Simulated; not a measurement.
**MgH₃+ (triplet): correlated methods under varied settings**

Aim: run MgH₃+ (triplet) at one geometry under a spread of methods and options, and see what each costs and gives.

Program: an electronic-structure code, Gaussian basis. Level of theory: the settings change from run to run. These are calculated values, not measurements.

23 further runs of the same task are left out: 10 for a known fault of the program, 3 that didn't finish, 10 set aside as unsound or not needed. Runs told in other sessions of the task aren't counted.

## Step 1: What is computed

The geometry is a PBE0/def2-TZVP stationary point (not a proven minimum).

4 atoms, charge 1, spin multiplicity 3.

Atoms are counted from 1 here; the program's logs count them from 0.

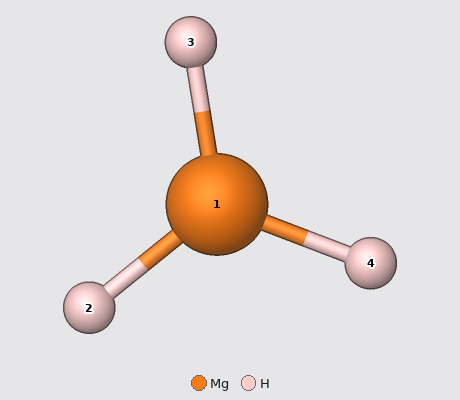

The structure; magnesium orange, hydrogen pink; atoms are numbered from 1 in the order of the file.

## Step 2: CCSDT on ROHF/cc-pVDZ

in.yaml reads:

```yaml
crystal:
  periodic: [false, false, false]
  atoms:
    - {symbol: Mg, position_ang: [0.000000, 0.000000, 0.000000]}
    - {symbol: H, position_ang: [1.878525, 0.015918, 0.006100]}
    - {symbol: H, position_ang: [-0.953042, 1.618899, -0.004800]}
    - {symbol: H, position_ang: [-0.925483, -1.634817, -0.001300]}
basis:
  gaussian: {orbitals: cc-pVDZ}
total_charge: 1
magnetization: {spin_polarized: false, initial_magnetization: 2}
correlation: {method: ccsdt, electrons: outside_noble_gas}
output: {forces: true}
```

On the command line:

```
$ dft run in.yaml --threads 1 --pin off --events-out ev --progress --plain --max-ram 2393MiB
```

Log, shortened:

```text
Functional definition: HF
  name "HF"
  cite "Fock, Z. Phys. 61, 126 (1930) doi:10.1007/BF01340294"
  parent pbe
[...]
582 factors; integrals over basis functions are off by at most 1.9e-7 eV
[...]
mean field -5466.46330724 eV, -200.8888212391 hartree, gradient 4.0e-6 eV, S^2 2.000000; 6 other end points of the search recorded, 0 dependent functions left out
determinant -5466.46330724 eV, -200.8888212391 hartree, with singles and doubles -5468.02273229 eV, -200.9461290528 hartree
determinant -5466.22712654 eV, -200.8801417586 hartree, with singles and doubles -5468.18811339 eV, -200.9522066962 hartree
determinant -5464.38713736 eV, -200.8125234032 hartree, with singles and doubles -5466.11106486 eV, -200.8758765704 hartree
determinant -5466.46330724 eV, -200.8888212391 hartree, with singles and doubles -5468.13125760 eV, -200.9501172842 hartree
determinant -5466.22712654 eV, -200.8801417586 hartree, with singles and doubles -5468.15388549 eV, -200.9509488438 hartree
determinant -5466.46330724 eV, -200.8888212391 hartree, with singles and doubles -5468.13835618 eV, -200.9503781522 hartree
determinant -5466.22712654 eV, -200.8801417586 hartree, with singles and doubles -5468.15449916 eV, -200.9509713958 hartree
[...]
5 core orbitals not correlated: weight in the atoms' cores, before any rotation towards them, 1.000 or more for the frozen orbitals, at most 0.000 for the correlated occupied ones
reference -5466.22712654 eV, -200.8801417586 hartree; 3, 1 occupied and 25, 27 virtual orbitals, 582 factors
second order -1.04644884 eV of doubles, -0.42714994 eV of singles
cycle   1  -1.71833863 eV  change   -3.1e-1 eV  update   6.4e-2
[...]
cycle  14  -1.95707407 eV  change   -1.7e-7 eV  update   1.6e-7
WARN: these amplitudes may be one of several solutions (largest doubles amplitude 0.11, level shift 1.16 eV)
[...]
Total energy: -5468.18420061 eV, -200.9520629042 hartree
Atom 0 at     0.000000     0.000000     0.000000 Å, force     0.000001     0.000000     0.000000 eV/Å
Atom 1 at     1.878525     0.015918     0.006100 Å, force     0.099691     0.000845     0.000324 eV/Å
Atom 2 at    -0.953042     1.618899    -0.004800 Å, force    -0.050577     0.085913    -0.000255 eV/Å
Atom 3 at    -0.925483    -1.634817    -0.001300 Å, force    -0.049114    -0.086758    -0.000069 eV/Å
Dipole moment:    -0.000000    -0.000000    -0.000000 e Å
```

Run time: 5.5 s. Hardware: 1 thread of Arm Neoverse V1, shared host.

From the report: correlation -1.9571 eV; T1 0.065; largest double amplitude 0.11. The report flags that the cluster equations may have other roots.

## Step 3: MRCISD+Q(relaxed)(2,3)/6-31++G**

Edit in.yaml of step 2 so:

```diff
@@ -8,6 +8,7 @@
 basis:
-  gaussian: {orbitals: cc-pVDZ}
+  gaussian: {orbitals: "6-31++G**"}
 total_charge: 1
 magnetization: {spin_polarized: false, initial_magnetization: 2}
-correlation: {method: ccsdt, electrons: outside_noble_gas}
-output: {forces: true}
+hamiltonian: {pseudopotentials: {relativity: none}}
+correlation: {method: fic_mrcisd_q_relaxed, electrons: outside_noble_gas, active_space: {window: {electrons: 2, orbitals: 3}}}
+scf: {lower_state_search: off}
```

Launched as before.

Log, shortened:

```text
Functional definition: HF
  name "HF"
  cite "Fock, Z. Phys. 61, 126 (1930) doi:10.1007/BF01340294"
  parent pbe
[...]
341 factors; integrals over basis functions are off by at most 8.7e-4 eV
[...]
mean field -5465.79200153 eV, -200.8641512093 hartree, gradient 9.7e-7 eV, S^2 2.000000; 0 other end points of the search recorded, 0 dependent functions left out
reference -5465.79200153 eV, -200.8641512093 hartree; 8, 6 occupied and 33, 35 virtual orbitals, 341 factors
state -5465.99900709 eV, -200.8717585234 hartree
contracted CI cycle   1: correlation 0.00000000 eV, 0.0000000000 hartree, residual 6.93e0 eV
contracted CI cycle   2: correlation -1.08933655 eV, -0.0400323798 hartree, residual 2.31e0 eV
contracted CI cycle   3: correlation -1.30634360 eV, -0.0480072419 hartree, residual 1.83e0 eV
contracted CI cycle   4: correlation -1.46373038 eV, -0.0537910994 hartree, residual 1.50e0 eV
[...]
contracted CI cycle   8: correlation -1.55715977 eV, -0.0572245662 hartree, residual 2.66e-2 eV
contracted CI cycle   9: correlation -1.55718629 eV, -0.0572255408 hartree, residual 1.08e-2 eV
contracted CI cycle  10: correlation -1.55719027 eV, -0.0572256869 hartree, residual 4.56e-3 eV
contracted CI cycle  11: correlation -1.55719075 eV, -0.0572257046 hartree, residual 1.48e-3 eV
contracted CI cycle  12: correlation -1.55719080 eV, -0.0572257064 hartree, residual 4.24e-4 eV
contracted CI cycle  13: correlation -1.55719081 eV, -0.0572257066 hartree, residual 1.52e-4 eV
contracted CI cycle  14: correlation -1.55719081 eV, -0.0572257066 hartree, residual 5.73e-5 eV
state -5465.99900709 eV, -200.8717585234 hartree; corrected -5468.09389759 eV, -200.9487443293 hartree
WARN: 1 active orbitals are nearly empty or full. The corrections depend on them more than the energy does, and are more stable in an active space without them
Total energy: -5468.09389759 eV, -200.9487443293 hartree
Checks for a lower state left out: stability, starts, cluster_reference, orbital_swaps, neighbouring_geometries, increment
```

Wall time 0.63 s (1 thread of Arm Neoverse V1, shared host).

From the report: 5 determinants; active occupations 1.00, 1.00, 0.00. The report marks this result as in doubt.

## Step 4: CCSDT(Q)/def2-mTZVP

in.yaml reads:

```yaml
crystal:
  periodic: [false, false, false]
  atoms:
    - {symbol: Mg, position_ang: [0.000000, 0.000000, 0.000000]}
    - {symbol: H, position_ang: [1.878525, 0.015918, 0.006100]}
    - {symbol: H, position_ang: [-0.953042, 1.618899, -0.004800]}
    - {symbol: H, position_ang: [-0.925483, -1.634817, -0.001300]}
basis:
  gaussian: {orbitals: def2-mTZVP}
total_charge: 1
magnetization: {spin_polarized: true, initial_magnetization: 2}
hamiltonian: {xc: {name: r2SCAN}}
correlation: {method: ccsdt_q, electrons: outside_noble_gas}
accuracy: high
```

Same command.

Log, shortened:

```text
Functional definition: r2SCAN
  name "r2SCAN"
  cite "Furness, Kaplan, Ning, Perdew & Sun, J. Phys. Chem. Lett. 11, 8208 (2020) doi:10.1021/acs.jpclett.0c02405"
  cite "Furness, Kaplan, Ning, Perdew & Sun, J. Phys. Chem. Lett. 11, 9248 (2020) doi:10.1021/acs.jpclett.0c03077"
  parent r2scan
[...]
477 factors; integrals over basis functions are off by at most 3.3e-9 eV
[...]
mean field -5479.39106922 eV, -201.3639077291 hartree, gradient 7.0e-9 eV, S^2 2.069969; 0 other end points of the search recorded, 0 dependent functions left out
5 core orbitals not correlated: weight in the atoms' cores, before any rotation towards them, 1.000 or more for the frozen orbitals, at most 0.000 for the correlated occupied ones
reference -5466.50507359 eV, -200.8903561241 hartree; 3, 1 occupied and 15, 17 virtual orbitals, 477 factors
second order -0.52715221 eV of doubles, -0.12003542 eV of singles
cycle   1  -0.80668925 eV  change   -1.6e-1 eV  update   4.7e-2
[...]
cycle  20  -0.99567285 eV  change  -7.5e-11 eV  update  3.5e-10
perturbative correction -0.00001786 eV, -0.0000006562 hartree
Total energy: -5467.50076429 eV, -200.9269470825 hartree
```

It took 6 s on 1 thread of Arm Neoverse V1, shared host.

From the report: ⟨S²⟩ of the determinant 2.070 (pure triplet: 2.00); correlation -0.9957 eV; T1 0.014; largest double amplitude 0.11. The orbitals are Kohn-Sham ones, so correlation energy and T1 don't compare with those on Hartree-Fock orbitals.

## Step 5: CCSDT(Q)/B on ROHF/6-31G

in.yaml reads:

```yaml
crystal:
  periodic: [false, false, false]
  atoms:
    - {symbol: Mg, position_ang: [0.000000, 0.000000, 0.000000]}
    - {symbol: H, position_ang: [1.878525, 0.015918, 0.006100]}
    - {symbol: H, position_ang: [-0.953042, 1.618899, -0.004800]}
    - {symbol: H, position_ang: [-0.925483, -1.634817, -0.001300]}
basis:
  gaussian: {orbitals: 6-31G}
total_charge: 1
magnetization: {spin_polarized: false, initial_magnetization: 2}
correlation: {method: ccsdt_q_b, electrons: valence}
accuracy: high
```

The command is unchanged.

Log:

```text
Functional definition: HF
  name "HF"
  cite "Fock, Z. Phys. 61, 126 (1930) doi:10.1007/BF01340294"
  parent pbe
  exchange = exact_x
  correlation = 0
423 factors; integrals over basis functions are off by at most 3.4e-9 eV
mean field evaluation 1: about -5465.0757 eV, gradient 5.2e0 eV
mean field evaluation 2: about -5465.1008 eV, gradient 5.2e0 eV
mean field evaluation 4: about -5465.3734 eV, gradient 1.1e-1 eV
mean field evaluation 8: about -5465.3734 eV, gradient 2.3e-2 eV
mean field evaluation 16: about -5465.3734 eV, gradient 9.7e-8 eV
mean field evaluation 32: about -5465.0757 eV, gradient 5.2e0 eV
mean field evaluation 64: about -5465.5942 eV, gradient 3.1e-1 eV
mean field evaluation 96: about -5465.5972 eV, gradient 3.9e-8 eV
mean field evaluation 128: about -5463.4654 eV, gradient 8.1e-3 eV
mean field evaluation 160: about -5463.2338 eV, gradient 3.4e-4 eV
mean field evaluation 192: about -5463.1850 eV, gradient 1.8e-1 eV
mean field -5465.59718436 eV, -200.8569918104 hartree, gradient 3.0e-8 eV, S^2 2.000000; 11 other end points of the search recorded, 0 dependent functions left out
determinant -5465.59718436 eV, -200.8569918104 hartree, with singles and doubles -5467.09403697 eV, -200.9120001291 hartree
determinant -5465.39404515 eV, -200.8495265822 hartree, with singles and doubles -5467.09661791 eV, -200.9120949772 hartree
determinant -5465.37340842 eV, -200.8487681965 hartree, with singles and doubles -5467.10821127 eV, -200.9125210250 hartree
determinant -5463.46542700 eV, -200.7786511723 hartree, with singles and doubles -5464.99218896 eV, -200.8347586395 hartree
determinant -5463.23380243 eV, -200.7701391263 hartree, with singles and doubles -5464.96678475 eV, -200.8338250520 hartree
determinant -5465.59718436 eV, -200.8569918104 hartree, with singles and doubles -5467.09910374 eV, -200.9121863297 hartree
determinant -5465.39404515 eV, -200.8495265822 hartree, with singles and doubles -5467.10606988 eV, -200.9124423304 hartree
determinant -5465.37340842 eV, -200.8487681965 hartree, with singles and doubles -5467.10832215 eV, -200.9125251000 hartree
1 core orbitals not correlated: weight in the atoms' cores, before any rotation towards them, 1.000 or more for the frozen orbitals, at most 0.000 for the correlated occupied ones
reference -5465.37340842 eV, -200.8487681965 hartree; 7, 5 occupied and 11, 13 virtual orbitals, 423 factors
second order -0.83774840 eV of doubles, -0.43192002 eV of singles
cycle   1  -1.52145962 eV  change   -3.0e-1 eV  update   6.8e-2
cycle   2  -1.73002669 eV  change   -2.1e-1 eV  update   3.0e-2
cycle   3  -1.73691433 eV  change   -6.9e-3 eV  update   9.1e-3
cycle   4  -1.75252546 eV  change   -1.6e-2 eV  update   5.4e-3
cycle   5  -1.75531490 eV  change   -2.8e-3 eV  update   2.2e-3
cycle   6  -1.75494781 eV  change    3.7e-4 eV  update   6.0e-4
cycle   7  -1.75511631 eV  change   -1.7e-4 eV  update   2.6e-4
cycle   8  -1.75516795 eV  change   -5.2e-5 eV  update   1.3e-4
cycle   9  -1.75507696 eV  change    9.1e-5 eV  update   3.0e-5
cycle  10  -1.75510220 eV  change   -2.5e-5 eV  update   1.1e-5
cycle  11  -1.75510111 eV  change    1.1e-6 eV  update   4.2e-6
cycle  12  -1.75510182 eV  change   -7.1e-7 eV  update   1.4e-6
cycle  13  -1.75510066 eV  change    1.2e-6 eV  update   4.8e-7
cycle  14  -1.75510056 eV  change    1.0e-7 eV  update   1.1e-7
cycle  15  -1.75510051 eV  change    4.8e-8 eV  update   4.0e-8
cycle  16  -1.75510049 eV  change    1.6e-8 eV  update   1.6e-8
cycle  17  -1.75510049 eV  change    1.1e-9 eV  update   1.3e-8
cycle  18  -1.75510049 eV  change    4.5e-9 eV  update   6.0e-9
cycle  19  -1.75510049 eV  change    1.9e-9 eV  update   2.2e-9
cycle  20  -1.75510049 eV  change   3.0e-10 eV  update  8.3e-10
perturbative correction -0.00007363 eV, -0.0000027057 hartree
WARN: these amplitudes may be one of several solutions (largest doubles amplitude 0.12, level shift 0.94 eV)
Total energy: -5467.12858254 eV, -200.9132696553 hartree
```

Wall time 6.5 s (1 thread of Arm Neoverse V1, shared host).

From the report: correlation -1.7552 eV; T1 0.039; largest double amplitude 0.12. The report flags that the cluster equations may have other roots.

## Step 6: CCSDT(Q) on UHF/6-31G*

Edit in.yaml of step 5 so:

```diff
@@ -8,6 +8,5 @@
 basis:
-  gaussian: {orbitals: 6-31G}
+  gaussian: {orbitals: "6-31G*"}
 total_charge: 1
-magnetization: {spin_polarized: false, initial_magnetization: 2}
-correlation: {method: ccsdt_q_b, electrons: valence}
-accuracy: high
+magnetization: {spin_polarized: true, initial_magnetization: 2}
+correlation: {method: ccsdt_q, electrons: all, diis_vectors: 1}
```

Launched as before.

Log, shortened:

```text
Functional definition: HF
  name "HF"
  cite "Fock, Z. Phys. 61, 126 (1930) doi:10.1007/BF01340294"
  parent pbe
[...]
429 factors; integrals over basis functions are off by at most 2.6e-7 eV
[...]
mean field -5466.56973732 eV, -200.8927324726 hartree, gradient 1.4e-6 eV, S^2 2.183236; 2 other end points of the search recorded, 0 dependent functions left out
determinant -5466.56973732 eV, -200.8927324726 hartree, with singles and doubles -5467.62355463 eV, -200.9314595444 hartree
determinant -5464.01600739 eV, -200.7988846284 hartree, with singles and doubles -5465.54753601 eV, -200.8551672672 hartree
determinant -5464.01370644 eV, -200.7988000702 hartree, with singles and doubles -5465.51517334 eV, -200.8539779609 hartree
reference -5466.56973732 eV, -200.8927324726 hartree; 8, 6 occupied and 17, 19 virtual orbitals, 429 factors
second order -0.62932305 eV of doubles, -0.00000000 eV of singles
cycle   1  -0.78895985 eV  change   -1.6e-1 eV  update   5.3e-2
[...]
cycle  22  -1.06857862 eV  change    3.6e-7 eV  update   2.6e-7
perturbative correction -0.00001615 eV, -0.0000005935 hartree
Total energy: -5467.63833209 eV, -200.9320026061 hartree
```

It took 10 s on 1 thread of Arm Neoverse V1, shared host.

From the report: ⟨S²⟩ of the determinant 2.183 (pure triplet: 2.00); correlation -1.0686 eV; T1 0.022; largest double amplitude 0.11.

## Step 7: All runs side by side

 † marks a result that the program doubts.

| level | correlated | functions | energy (eV) | time |
| --- | --- | --- | --- | --- |
| CCSDT on ROHF/cc-pVDZ † | outside noble gas | 33 | -5468.1842 | 5.5 s |
| MRCISD+Q(relaxed)(2,3)/6-31++G** † | outside noble gas | 41 | -5468.0939 | 0.63 s |
| CCSDT(Q)/def2-mTZVP (on r2SCAN orbitals) | outside noble gas | 23 | -5467.5008 | 6 s |
| CCSDT(Q)/B on ROHF/6-31G † | valence | 19 | -5467.1286 | 6.5 s |
| CCSDT(Q) on UHF/6-31G* | all | 25 | -5467.6383 | 10 s |

## Step 8: Results

| quantity | value |
| --- | --- |
| runs | 5 |
| quickest | MRCISD+Q(relaxed)(2,3)/6-31++G** †, 0.63 s |
| slowest | CCSDT(Q) on UHF/6-31G*, 10 s |

**Reading.** Total energies in different bases, with other cores or another treatment of relativity can't be set against each other. CCSDT(Q) on UHF/6-31G* took 16 times as long as MRCISD+Q(relaxed)(2,3)/6-31++G** †; the jobs differ in more than the method.
